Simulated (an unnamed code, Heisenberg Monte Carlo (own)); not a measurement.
**EuCuAs: the spin model worked by hand**

The couplings of EuCuAs come from one DFT run. What ordering temperature do they give in mean field, and can the program's values be reproduced by hand?

Calculated with the unnamed code; PBEsol with U = 6 eV on Eu f; plane-wave spin-polarised DFT, collinear, default PAW files, exchange couplings from one run's states.

In doubt: couplings from runs with rigid moments are approximate, which bears on exchange couplings and what follows from them.

### 1. The structure

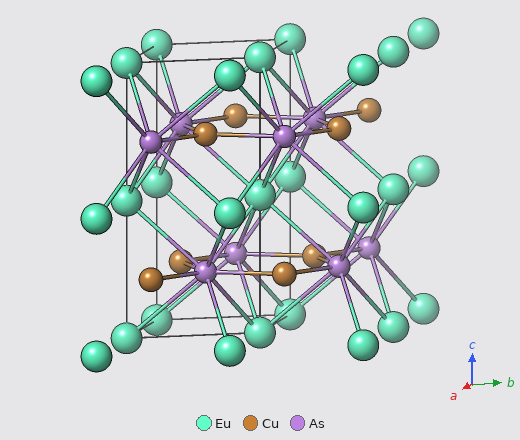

The starting structure, seen slightly off an axis (europium green, copper orange, arsenic purple). 2×2×1 cells are drawn. Bonds to atoms that aren't drawn are left out. Some periodic images of atoms are drawn too.

### 2. Given

The input, input.yaml:

```yaml
crystal:
  lattice:
    - [4.1987926088, 0.0, 0.0]
    - [-2.0993963044, 3.6362610644, 0.0]
    - [0.0, 0.0, 8.33399635]
  atoms:
    - { symbol: Eu, position: [0.0, 0.0, 0.5], spin: 6.9 }
    - { symbol: Eu, position: [0.0, 0.0, 0.0], spin: 6.9 }
    - { symbol: Cu, position: [0.66666667, 0.33333333, 0.25] }
    - { symbol: Cu, position: [0.33333333, 0.66666667, 0.75] }
    - { symbol: As, position: [0.33333333, 0.66666667, 0.25] }
    - { symbol: As, position: [0.66666667, 0.33333333, 0.75] }
magnetization:
  spin_polarized: true
kpoints:
  mp_grid: { grid: [10, 10, 4] }
  band_path:
    path:
      - [0.0, 0.0, 0.0]
      - [0.5, 0.0, 0.0]
      - [0.3333333333, 0.3333333333, 0.0]
      - [0.0, 0.0, 0.0]
      - [0.0, 0.0, 0.5]
      - [0.5, 0.0, 0.5]
      - [0.3333333333, 0.3333333333, 0.5]
    npoints: 11
hamiltonian:
  xc: pbesol
  hubbard: { sites: [{ species: Eu, l: f, u_eff: 6.0 }] }
scf:
  occupations: { method: fermi_dirac, width: 0.1 }
  lower_state_search: "off"
output:
  write_bands: true
  eigenstates:
    nscf_kmesh: { grid: [10, 10, 6] }
    top_band: c153
    exchange_couplings: { magnetic: [{ species: Eu }] }
checkpoint:
  read: ground.run
```

Command:

```bash
$ dft run input.yaml --threads 8 --pin off --max-ram 15360MiB --backend cpu --events-out ev --progress --plain --runs-dir out
```

Numbers of over 12 decimals in the logs are rounded to 6 here.

The log of the run:

```text
[...]
k-point 1 ↑: bands = [... 47 lower, 10.7772, 10.7877, 10.7891, 10.7891, 10.7989, 10.7996, 11.4062, 12.2089, ... 15 higher]
  k-point 2 ↑: bands = [... 47 lower, 10.7815, 10.7815, 10.7815, 10.7992, 10.7992, 10.9386, 10.9386, 12.5756, ... 15 higher]
  k-point 41 ↓: bands = [... 47 lower, 16.5521, 17.3967, 17.3967, 17.5096, 17.5096, 18.4676, 18.4676, 18.9848, ... 15 higher]
Occupation matrices written to <dir>
[key lines of the parts left out:]
SCF converged after 2 iterations
Magnetization: 14.0547 μB (58.0273 up, 43.9727 down)
Free energy (F): -40136.989915 eV
Fermi energy:    12.652044 eV
```

It took 8.4 min on 8 threads of Intel Xeon Platinum 8259CL at 2.50GHz (Skylake/Cascade Lake), shared host; peak memory 5.7 GiB.

This run about the ferromagnetic state, at constrained moments, gave the couplings below. The convention is E = −Σ J_ij e_i·e_j over ordered pairs of unit vectors, so every pair counts twice and J > 0 favours parallel moments. The Eu atoms that carry the moments see the same couplings, so one of them stands for all; s is +1 for neighbours whose moment is parallel in this state and −1 for opposed ones.

```csv
distance (Å),neighbours z,s,J (meV)
4.17,2,+1,0.361
4.20,6,+1,0.547
5.92,12,+1,0.00416
7.27,6,+1,-0.0178
8.33,2,+1,0.0205
8.38,12,+1,0.0614
8.40,6,+1,0.037
```

Shells beyond 8.40 Å are left out: from this cut on the running sum stays, over the next shells, within 2.5 % of the sum out to 11.8 Å, so closeness to the program's value is partly built in; the exercise shows the formula.

### 3. The molecular field

Replace the neighbours of one spin by their thermal mean, ⟨e_j⟩ = s_j m ẑ. Since each pair enters the energy twice, the spin feels E = −h e_z with h = 2 J₀ m and J₀ = Σ z s J. A classical unit vector in this field has m = L(h/k_BT), and the Langevin function starts as L(x) ≈ x/3. A solution with m ≠ 0 first appears where 2 J₀/(3 k_BT) = 1.

| distance (Å) | z × s × J | term (meV) | running J₀ (meV) | 2 J₀/3k_B (K) |
| --- | --- | --- | --- | --- |
| 4.17 | 2 × (+1) × (0.361) | 0.722 | 0.722 | 5.59 |
| 4.20 | 6 × (+1) × (0.547) | 3.28 | 4.00 | 31.0 |
| 5.92 | 12 × (+1) × (0.00416) | 0.0499 | 4.05 | 31.4 |
| 7.27 | 6 × (+1) × (-0.0178) | -0.107 | 3.95 | 30.5 |
| 8.33 | 2 × (+1) × (0.0205) | 0.041 | 3.99 | 30.9 |
| 8.38 | 12 × (+1) × (0.0614) | 0.737 | 4.72 | 36.6 |
| 8.40 | 6 × (+1) × (0.037) | 0.222 | 4.95 | 38.3 |

With k_B = 0.08617 meV/K: T = 2 × 4.947 / (3 × 0.08617) = 38.3 K. The program, summing all shells, gives 38.9 K.

### 4. Energies of other orders

The energy of a collinear order is −Σ z s J a spin, with the signs s of that order. Summed by program over every pair out to 11.8 Å, against the free energies of self-consistent runs at a smearing of 0.1 eV (meV a magnetic atom, above «ferro ++»; q in fractions of the reciprocal vectors of the smallest cell):

| typed order | from the couplings | self-consistent | largest moment (μB) |
| --- | --- | --- | --- |
| antiferro q=(0,0,1/2) +−+− | 1.54 | 1.57 | 6.91 |
| antiferro +− | 3.15 | 3.26 | 6.91 |
| antiferro q=(0,1/2,0) +−+− | 5.32 | 5.56 | 6.90 |
| antiferro q=(0,1/2,0) +−−+ | 6.37 | 6.49 | 6.90 |

### 5. What came out

```yaml
j0_from_the_table: 4.95 meV
mean_field_temperature_by_hand: 38.3 K
mean_field_temperature_of_the_program: 38.9 K
```

In words: The table gives J₀ = 4.95 meV and a mean-field temperature of 38.3 K, 1.6 % from the program's value. Summed by distance, the neighbours at 4.20 Å support the order most, with 3.28 meV. The couplings miss the energies of the other orders by up to 4 %; leaving out the last 1 Å of pairs moves the sums by up to 0.153 meV. Fluctuations lower the estimate: 30.7 K by Tyablikov, 29.5 K by Monte Carlo (own code), smoothed heat-capacity peak and 32.5 K by its susceptibility peak, against 38.9 K in mean field. The measured 14.5 K (Neel temperature of Eu helical order; “Weyl metallic state induced by helical magnetic order” (2023, arxiv:2305.00295)) is not set against the computed temperatures: the state computed is of another kind than the measured one, or its couplings lead away from it.

To bear in mind: In sibling runs with other settings (the Hubbard U, the kind of rotation and the functional; 1 of 3 at rigid moments) the mean-field temperature, where this order stays the lowest by its couplings, runs from 30.2 to 191 K. This exercise is set only for crystals whose listed pairs give the program's mean-field value within 4 %, so that agreement is no test of the method. Temperatures are for classical spins of fixed length. Couplings of f moments are uncertain: rigid ones can be several times the constrained ones, and both can miss. The cell is a computed entry of a database, at its computed volume; whether it is the phase that this substance takes at low temperature was not checked, so the results belong to this structure alone. The program's own search for lower states was off in the run that this rests on. The 4f shell is half filled, so it carries no orbital moment to first order.

[Logs and program files are shortened in this print: banners, set-up blocks, solver, clock and traceback lines can be left out without a mark of their own.]

[Logs are printed without paths, hosts, clocks, repeated set-up lines and the standing remarks that a program may print on its own settings, such as how far it seeks lower states.]

[Hosts, paths, dates, database ids (printed as entryN), source tags and the programs' standing remarks are cut or masked in the printed files.]

[Where a cell is said to come from a database of computed structures, the database is the Materials Project.]
